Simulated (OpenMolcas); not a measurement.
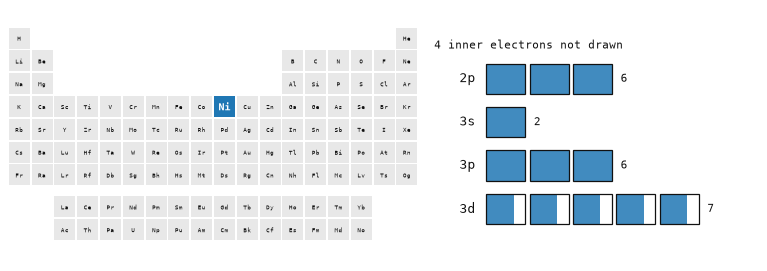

**Figure 1.** Left, the place of nickel in the periodic table; right, the outer shells of the leading configuration of the lowest level: a box for each of the 2l + 1 orbitals, shaded by the share of the shell that is filled, with the electron count at the right.

**Multiconfigurational calculation for Ni³⁺**

- system: Ni³⁺, among 6 point charges of −2 e at 1.9 Å, octahedron (Oh), whose field is part of the energies.
- method: state-averaged CASSCF, active space 7 electrons in the shell 3d, basis ANO-RCC-VTZP, DKH2 scalar Hamiltonian, spin-orbit coupling by RASSI with atomic mean-field integrals (OpenMolcas)

## Input
```
&GATEWAY
Coord
1

Ni 0.0 0.0 0.0
Basis=ANO-RCC-VTZP
Group=XYZ
NoMove
AngMom=0.0 0.0 0.0
AMFI
XField
3 Angstrom 0
1.900000 0.000000 0.000000 -2.000000
0.000000 1.900000 0.000000 -2.000000
0.000000 0.000000 1.900000 -2.000000
&SEWARD
&RASSCF
FileOrb=start.orb
Symmetry=1
Spin=4
nActEl=7 0 0
Inactive=3 6
Ras2=5 0
CIRoot=10 10 1
SDav=10
CIMx=300
Iter=120 100
PrWF=0.3
OrbListing=Nothing
MaxOrb=0
>>> COPY $Project.JobIph JOB001
&RASSCF
FileOrb=start.orb
Symmetry=1
Spin=2
nActEl=7 0 0
Inactive=3 6
Ras2=5 0
CIRoot=40 40 1
SDav=40
CIMx=300
Iter=120 100
PrWF=0.3
OrbListing=Nothing
MaxOrb=0
>>> COPY $Project.JobIph JOB002
&RASSI
NrOfJobIphs=2 10 40
1 2 3 4 5 6 7 8 9 10
1 2 3 4 5 6 7 8 9 10 11 12 13 14 15 16 17 18 19 20 21 22 23 24 25 26 27
28 29 30 31 32 33 34 35 36 37 38 39 40
IphNames
JOB001
JOB002
EJob
SpinOrbit
DIPRint=1.0
SOCoupling=1000.0
Subsets=2
Property=9
'ANGMOM' 1 'ANGMOM' 2 'ANGMOM' 3 'MLTPL  1' 1 'MLTPL  1' 2 'MLTPL  1' 3
'AMFI' 1 'AMFI' 2 'AMFI' 3
SOProperty=3
'ANGMOM' 1 'ANGMOM' 2 'ANGMOM' 3
```

The file start.orb holds starting orbitals from an earlier step. A driver script formed the levels outside the program, from RASSI's spin-orbit matrix and the active-space energies, averaged over the components of each term or state.

Command:
```bash
OMP_NUM_THREADS=1 MOLCAS_MEM=1689 MOLCAS_PROJECT=a pymolcas a.inp > a.log  # once for each step of the input, in one work folder
```

## Output (extracts)
```
--- SEWARD ---
Basis set label: NI.ANO-RCC...6S5P3D2F1G.

      Electronic valence basis set:
      ------------------
      Associated Effective Charge  28.000000 au
      Associated Actual Charge     28.000000 au
      Nuclear Model: Point charge

      Shell  nPrim  nBasis  Cartesian Spherical Contaminant
         s      21       6        X
         p      15       5        X
         d      10       3                 X
         f       6       2                 X
         g       4       1                 X
                  Relativistic Douglas-Kroll-Hess integrals:
                    - DKH order of Hamiltonian: 2
                    - DKH order of Properties : 0
                  Atomic mean-field integrals
--- RASSCF ---
Wave function specifications:
      -----------------------------

      Number of closed shell electrons          18
      Number of electrons in active shells       7
      Max number of holes in RAS1 space          0
      Max nr of electrons in RAS3 space          0
      Number of inactive orbitals                9
      Number of active orbitals                  5
      Number of secondary orbitals              45
      Spin quantum number                      1.5
      State symmetry                             1
Orbital specifications:
      -----------------------

      Symmetry species                           1   2
                                                ag  au
      Frozen orbitals                            0   0
      Inactive orbitals                          3   6
      Active orbitals                            5   0
      RAS1 orbitals                              0   0
      RAS2 orbitals                              5   0
      RAS3 orbitals                              0   0
      Secondary orbitals                        22  23
      Deleted orbitals                           0   0
      Number of basis functions                 30  29
      Number of CSFs                            10
      Number of root(s) required                10
      Iter CI   SX   CI       RASSCF       Energy    max ROT     max BLB   max BLB  Level Ln srch  Step   QN
          iter iter root      energy       change     param      element    value   shift minimum  type update
 Nr of preliminary CI iterations:   1
      Total energies have been shifted. Add                -1000.00 au
        1   1   10    0  -526.56492287    0.00E+00  -1.74E-01*   6  14 1  6.64E-01*  0.00   0.00    SX    NO
        2   1   10    0  -526.91727886   -3.52E-01* -4.54E-02    5  11 2  4.08E-01*  0.46   0.00    SX    NO
        3   1    9    0  -526.98908781   -7.18E-02* -3.62E-02    4  10 2 -1.74E-01*  0.20   0.00    SX    NO
        4   1    9    0  -527.00322048   -1.41E-02* -2.05E-02    6  12 2  1.15E-01*  0.35   0.00    SX    NO
        5   1    9    0  -527.00912620   -5.91E-03* -7.42E-03    6  12 2 -6.60E-02*  0.26   0.63    QN   YES
        6   1    7    0  -527.01208783   -2.96E-03* -9.90E-05    6  12 2 -1.20E-03*  0.29   1.02    QN   YES
        7   1    5    0  -527.01208870   -8.69E-07* -1.96E-05    3  11 1  5.43E-05   0.29   1.03    QN   YES
        8   1    4    0  -527.01208870   -6.06E-09   5.98E-06    5  13 1 -1.52E-05   0.29   1.24    QN   YES
      Convergence after  8 iterations
        9   1    4    0  -527.01208870   -3.57E-10   5.98E-06    6  15 2 -1.43E-06   0.29   1.24    QN   YES
      Natural orbitals and occupation numbers for root  1
      sym 1:   1.152351   1.847649   1.847649   1.000000   1.152351
      Natural orbitals and occupation numbers for root  2
      sym 1:   1.954758   1.045242   1.954758   1.000000   1.045242
      Natural orbitals and occupation numbers for root  3
      sym 1:   1.957160   1.957160   1.042840   1.000000   1.042840
::    RASSCF root number  1 Total energy:  -1527.05012201
::    RASSCF root number  2 Total energy:  -1527.05012201
::    RASSCF root number  3 Total energy:  -1527.05012201
::    RASSCF root number  4 Total energy:  -1527.03867857
::    RASSCF root number  5 Total energy:  -1527.03867857
::    RASSCF root number  6 Total energy:  -1527.03867857
::    RASSCF root number  7 Total energy:  -1527.02463025
::    RASSCF root number  8 Total energy:  -1526.94328503
::    RASSCF root number  9 Total energy:  -1526.94328503
::    RASSCF root number 10 Total energy:  -1526.94328503
--- RASSCF ---
Wave function specifications:
      -----------------------------

      Number of closed shell electrons          18
      Number of electrons in active shells       7
      Max number of holes in RAS1 space          0
      Max nr of electrons in RAS3 space          0
      Number of inactive orbitals                9
      Number of active orbitals                  5
      Number of secondary orbitals              45
      Spin quantum number                      0.5
      State symmetry                             1
Orbital specifications:
      -----------------------

      Symmetry species                           1   2
                                                ag  au
      Frozen orbitals                            0   0
      Inactive orbitals                          3   6
      Active orbitals                            5   0
      RAS1 orbitals                              0   0
      RAS2 orbitals                              5   0
      RAS3 orbitals                              0   0
      Secondary orbitals                        22  23
      Deleted orbitals                           0   0
      Number of basis functions                 30  29
      Number of CSFs                            40
      Number of root(s) required                40
      Iter CI   SX   CI       RASSCF       Energy    max ROT     max BLB   max BLB  Level Ln srch  Step   QN
          iter iter root      energy       change     param      element    value   shift minimum  type update
 Nr of preliminary CI iterations:   1
      Total energies have been shifted. Add                -1000.00 au
        1   1    7    0  -526.86984930    0.00E+00  -5.54E-03    4  12 1 -1.58E-02*  0.29   0.00    SX    NO
        2   1    8    0  -526.87015758   -3.08E-04* -1.05E-03    4  12 2 -1.15E-02*  0.28   0.00    SX    NO
        3   1    8    0  -526.87019681   -3.92E-05* -1.09E-03    4  12 2  4.59E-03*  0.28   0.00    SX    NO
        4   1    8    0  -526.87020903   -1.22E-05* -5.78E-04    4  12 2 -3.37E-03*  0.28   0.00    SX    NO
        5   1    8    0  -526.87021352   -4.48E-06* -2.33E-04    4  12 2  1.96E-03*  0.28   0.62    QN   YES
        6   1    5    0  -526.87021625   -2.74E-06* -3.62E-06    4  12 2 -1.28E-05   0.28   1.00    QN   YES
        7   1    4    0  -526.87021625   -2.83E-10  -1.01E-06    4  12 2 -3.64E-06   0.28   1.30    QN   YES
      Convergence after  7 iterations
        8   1    4    0  -526.87021625   -2.02E-11  -1.01E-06    8  16 1  1.41E-07   0.28   1.30    QN   YES
      Natural orbitals and occupation numbers for root  1
      sym 1:   1.739667   1.813234   1.155520   1.744350   0.547230
      Natural orbitals and occupation numbers for root  2
      sym 1:   1.787150   1.791833   0.547230   1.718266   1.155520
      Natural orbitals and occupation numbers for root  3
      sym 1:   1.580442   1.573197   1.052557   1.407054   1.386750
::    RASSCF root number  1 Total energy:  -1526.95000093
::    RASSCF root number  2 Total energy:  -1526.95000093
::    RASSCF root number  3 Total energy:  -1526.94524880
::    RASSCF root number  4 Total energy:  -1526.94524880
::    RASSCF root number  5 Total energy:  -1526.94524880
::    RASSCF root number  6 Total energy:  -1526.94459963
::    RASSCF root number  7 Total energy:  -1526.94459963
::    RASSCF root number  8 Total energy:  -1526.94459963
::    RASSCF root number  9 Total energy:  -1526.94045360
::    RASSCF root number 10 Total energy:  -1526.91480613
::    RASSCF root number 11 Total energy:  -1526.91480613
::    RASSCF root number 12 Total energy:  -1526.91480613
::    RASSCF root number 13 Total energy:  -1526.91197600
::    RASSCF root number 14 Total energy:  -1526.91197600
::    RASSCF root number 15 Total energy:  -1526.91197600
::    RASSCF root number 16 Total energy:  -1526.90994356
::    RASSCF root number 17 Total energy:  -1526.90994356
::    RASSCF root number 18 Total energy:  -1526.90994356
::    RASSCF root number 19 Total energy:  -1526.90823161
::    RASSCF root number 20 Total energy:  -1526.90823161
::    RASSCF root number 21 Total energy:  -1526.90046566
::    RASSCF root number 22 Total energy:  -1526.90046566
::    RASSCF root number 23 Total energy:  -1526.90046566
::    RASSCF root number 24 Total energy:  -1526.89705802
::    RASSCF root number 25 Total energy:  -1526.89705802
::    RASSCF root number 26 Total energy:  -1526.89452734
::    RASSCF root number 27 Total energy:  -1526.89452734
::    RASSCF root number 28 Total energy:  -1526.89452734
::    RASSCF root number 29 Total energy:  -1526.81283211
::    RASSCF root number 30 Total energy:  -1526.81283211
--- RASSI ---
SPIN-FREE ENERGIES:
  (Shifted by EMIN (a.u.) =      -1527.0501220072)

 SF State       Relative EMIN(au)   Rel lowest level(eV)    D:o, cm**(-1)      L_eff

     1             0.0000000000        0.0000000000              0.0000         3.0
     2             0.0000000000        0.0000000000              0.0000         3.0
     3             0.0000000000        0.0000000000              0.0000         3.0
     4             0.0114434408        0.3113918866           2511.5449         3.0
     5             0.0114434408        0.3113918866           2511.5449         3.0
     6             0.0114434408        0.3113918866           2511.5449         3.0
     7             0.0254917603        0.6936661346           5594.7947         3.0
    11             0.1001210799        2.7244333757          21974.0371         4.0
    12             0.1001210799        2.7244333757          21974.0371         4.0
    13             0.1048732042        2.8537452655          23017.0078         4.0
    14             0.1048732042        2.8537452655          23017.0078         4.0
    15             0.1048732042        2.8537452655          23017.0078         4.0
    16             0.1055223746        2.8714100935          23159.4843         4.1
    17             0.1055223746        2.8714100935          23159.4843         4.1
    18             0.1055223746        2.8714100935          23159.4843         4.1
    10             0.1068369806        2.9071823438          23448.0069         1.0
     8             0.1068369806        2.9071823438          23448.0069         1.0
     9             0.1068369806        2.9071823438          23448.0069         1.0
    19             0.1096684060        2.9842293554          24069.4330         4.0
    20             0.1353158746        3.6821325295          29698.4017         2.8
    21             0.1353158746        3.6821325295          29698.4017         2.8
    22             0.1353158746        3.6821325295          29698.4017         2.8
    23             0.1381460115        3.7591444779          30319.5450         5.0
    24             0.1381460115        3.7591444779          30319.5450         5.0
    25             0.1381460115        3.7591444779          30319.5450         5.0
    26             0.1401784449        3.8144498066          30765.6125         4.7
    27             0.1401784449        3.8144498066          30765.6125         4.7
    28             0.1401784449        3.8144498066          30765.6125         4.7
    29             0.1418903944        3.8610343273          31141.3420         4.9
    30             0.1418903944        3.8610343273          31141.3420         4.9
    31             0.1496563455        4.0723566215          32845.7713         4.1
    32             0.1496563455        4.0723566215          32845.7713         4.1
    33             0.1496563455        4.0723566215          32845.7713         4.1
    34             0.1530639854        4.1650832267          33593.6618         2.2
    35             0.1530639854        4.1650832267          33593.6618         2.2
    36             0.1555946643        4.2339465084          34149.0816         2.6
    37             0.1555946643        4.2339465084          34149.0816         2.6
    38             0.1555946643        4.2339465084          34149.0816         2.6
    39             0.2372898989        6.4569870923          52079.1131         3.0
    40             0.2372898989        6.4569870923          52079.1131         3.0
Eigenvalues of complex Hamiltonian:
   -----------------------------------
  (Shifted by EMIN (a.u.) =      -1527.0501220072)

 SO State       Relative EMIN(au)   Rel lowest level(eV)    D:o, cm**(-1)     J-value

     1            -0.0046285299        0.0000000000              0.0000         3.5
     2            -0.0046285299        0.0000000000              0.0000         3.5
     3            -0.0027829870        0.0502197814            405.0499         2.8
     4            -0.0027829870        0.0502197814            405.0499         3.7
     5            -0.0027829870        0.0502197814            405.0499         3.1
     6            -0.0027829870        0.0502197814            405.0499         3.6
     7             0.0003946461        0.1366875820           1102.4597         3.1
     8             0.0003946461        0.1366875821           1102.4597         2.8
     9             0.0003946461        0.1366875820           1102.4597         3.1
    10             0.0003946461        0.1366875820           1102.4597         2.8
    11             0.0020564085        0.1819064418           1467.1744         2.4
    12             0.0020564085        0.1819064418           1467.1744         2.4
    13             0.0107414117        0.4182374177           3373.3123         2.9
    14             0.0107414117        0.4182374177           3373.3123         2.9
    15             0.0111157810        0.4284245255           3455.4768         2.6
    16             0.0111157810        0.4284245255           3455.4768         3.0
    17             0.0111157810        0.4284245255           3455.4768         2.6
    18             0.0111157810        0.4284245255           3455.4768         3.0
    19             0.0124496327        0.4647204786           3748.2234         2.3
    20             0.0124496327        0.4647204786           3748.2234         2.1
    21             0.0124496327        0.4647204786           3748.2234         2.1
    22             0.0124496327        0.4647204786           3748.2234         2.3
    23             0.0130196265        0.4802308003           3873.3226         2.4
    24             0.0130196265        0.4802308003           3873.3226         2.4
    25             0.0265629062        0.8487622138           6845.7289         2.3
    26             0.0265629062        0.8487622138           6845.7289         2.3
    27             0.0265629062        0.8487622138           6845.7289         2.3
    28             0.0265629062        0.8487622138           6845.7289         2.3
    29             0.0986567928        2.8105368081          22668.5081         3.7
    30             0.0986567928        2.8105368081          22668.5081         3.7
    31             0.0986567928        2.8105368081          22668.5081         3.2
    32             0.0986567928        2.8105368081          22668.5081         3.2
    33             0.1025058854        2.9152759546          23513.2863         4.2
    34             0.1025058854        2.9152759546          23513.2863         4.2
    35             0.1025058854        2.9152759546          23513.2863         2.9
    36             0.1025058854        2.9152759546          23513.2863         2.9
    37             0.1049052058        2.9805647903          24039.8763         2.0
    38             0.1049052058        2.9805647903          24039.8763         2.0
    39             0.1050055885        2.9832963426          24061.9077         2.4
    40             0.1050055885        2.9832963426          24061.9077         1.4
    41             0.1050055885        2.9832963426          24061.9077         1.4
Weights of the five most important spin-orbit-free states for each spin-orbit state.

 SO State  Total energy (au)           Spin-free states, spin, and weights
 -------------------------------------------------------------------------------------------------------
    1        -0.004629       1 1.5  0.3273    3 1.5  0.3273    2 1.5  0.3273    6 1.5  0.0054    4 1.5  0.0054
    2        -0.004629       1 1.5  0.3273    2 1.5  0.3273    3 1.5  0.3273    5 1.5  0.0054    4 1.5  0.0054
    3        -0.002783       3 1.5  0.5120    2 1.5  0.2593    1 1.5  0.1559    5 1.5  0.0248    4 1.5  0.0247
    4        -0.002783       1 1.5  0.4258    3 1.5  0.3817    2 1.5  0.1198    6 1.5  0.0248    4 1.5  0.0237
    5        -0.002783       2 1.5  0.4893    1 1.5  0.2620    3 1.5  0.1760    4 1.5  0.0244    5 1.5  0.0241
    6        -0.002783       1 1.5  0.3926    2 1.5  0.3680    3 1.5  0.1667    6 1.5  0.0261    5 1.5  0.0231
    7         0.000395       3 1.5  0.3587    2 1.5  0.3457    1 1.5  0.1485    5 1.5  0.0552    6 1.5  0.0523
    8         0.000395       1 1.5  0.4305    3 1.5  0.2114    2 1.5  0.2111    4 1.5  0.0552    5 1.5  0.0491
    9         0.000395       2 1.5  0.3584    3 1.5  0.3557    1 1.5  0.1388    6 1.5  0.0588    5 1.5  0.0463
   10         0.000395       1 1.5  0.4195    2 1.5  0.2220    3 1.5  0.2114    4 1.5  0.0625    6 1.5  0.0407
   11         0.002056       1 1.5  0.3235    3 1.5  0.3235    2 1.5  0.3235    5 1.5  0.0096    6 1.5  0.0096
   12         0.002056       1 1.5  0.3235    2 1.5  0.3235    3 1.5  0.3235    6 1.5  0.0096    5 1.5  0.0096
```

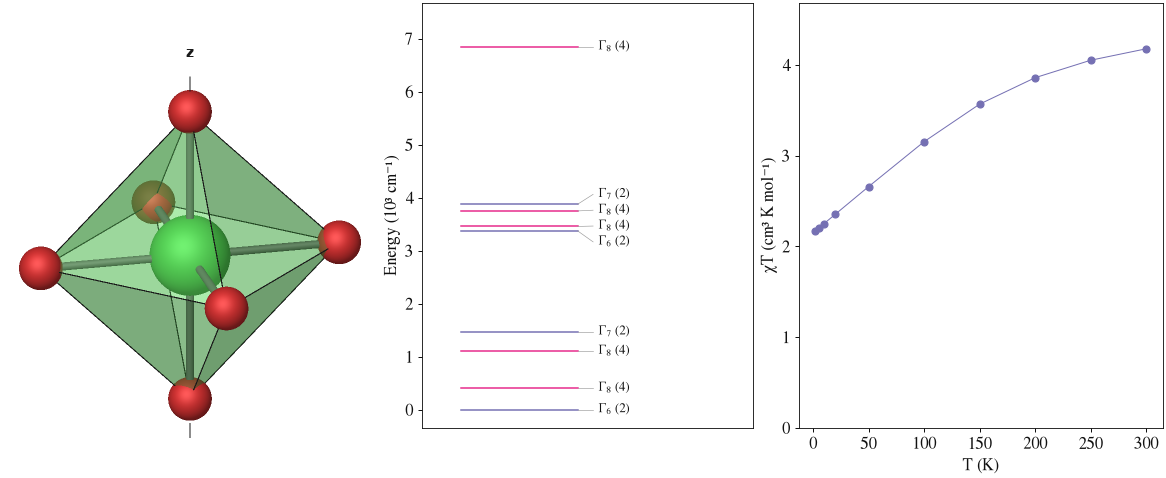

**Figure 2.** Ni³⁺ (3d⁷) among 6 point charges of −2 e at 1.9 Å, arranged as: octahedron (Oh), with its levels and susceptibility. Labels give the representation in O, Td, D4 or D3 as the site allows (double group for half-integer spin) where it could be assigned and, in brackets, the degeneracy; spin-free states, where drawn, share the zero of the spin-orbit levels. Powder susceptibility by Van Vleck's formula. The ground level is Γ₆, a Kramers doublet, 100 % from states of spin multiplicity 4. Its principal g values are 4.79, 4.79 and 4.79, isotropic. The next level lies at 405 cm⁻¹ (Γ₈). χT is 2.17 cm³ K mol⁻¹ at 2 K and 4.18 at 300 K, an effective moment of 5.78 μB.

## Results in brief

- outcome: converged
- energy of the lowest spin-free term: −1527.05012 hartree
- energy of the lowest spin-orbit level: −1527.05475 hartree
- largest spread among components of a term: 0.0 cm⁻¹
- hardware: 1 thread of Arm Neoverse V1, 24 GiB of memory available, shared host
- wall time: 11 s

## Remarks

Without dynamic correlation the splittings between terms come out too large, often by 20 to 50 %. Limits: point charges lack covalency, field too small at true ligand charges; small active space favours high spin, ground spin may be wrong.
